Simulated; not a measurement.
# Phonon dispersion of PbO₂

PbO₂ (space group Fm3̄m, No. 225), with a = 5.329 Å. The plot shows phonons computed with PBEsol by density-functional perturbation theory on 4 × 4 × 4 wavevectors, at the computed lattice constants.

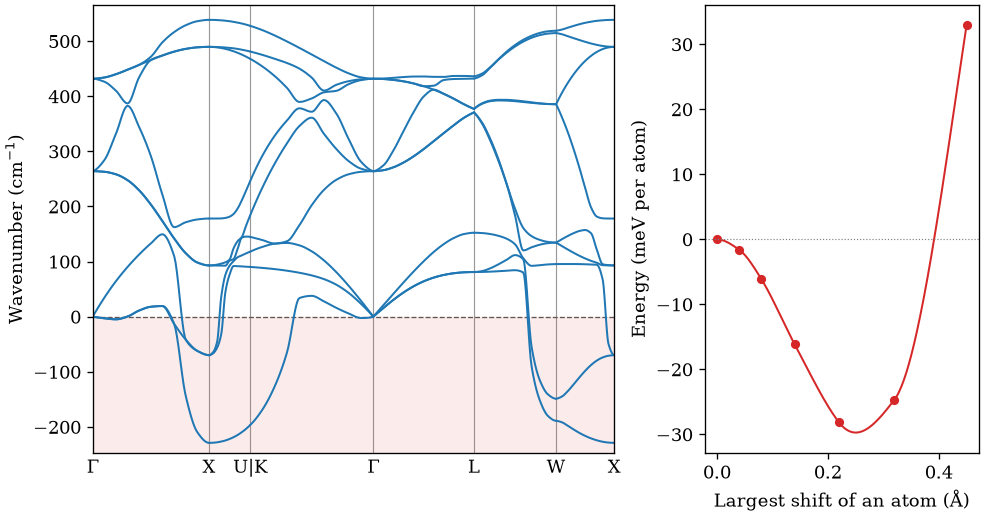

What lies below zero in the plot are imaginary frequencies. Three branches dip below zero; the softest mode has 229i cm⁻¹, at X. A static lattice of this kind isn't a minimum of the energy with PBEsol: displacing the atoms along the softest mode lowers it. In it O has 100 % of the kinetic energy. The right-hand panel shows the energy as the atoms are moved along this pattern in the fixed cell: it falls to −28.2 meV per atom at a shift of about 0.22 Å and then rises again, one side of a double well. Interpolated over the whole Brillouin zone, roughly 6 % of the modes are imaginary. Vibrations at finite temperature, which this calculation leaves out, can still hold such a structure together.

Measured cost: 12 min on 4 threads of Arm Neoverse V1, shared host (DFPT phonons, PBEsol, PbO2, 3 atoms, k-mesh 16×16×16, cutoff 420 eV, q-mesh 4×4×4).
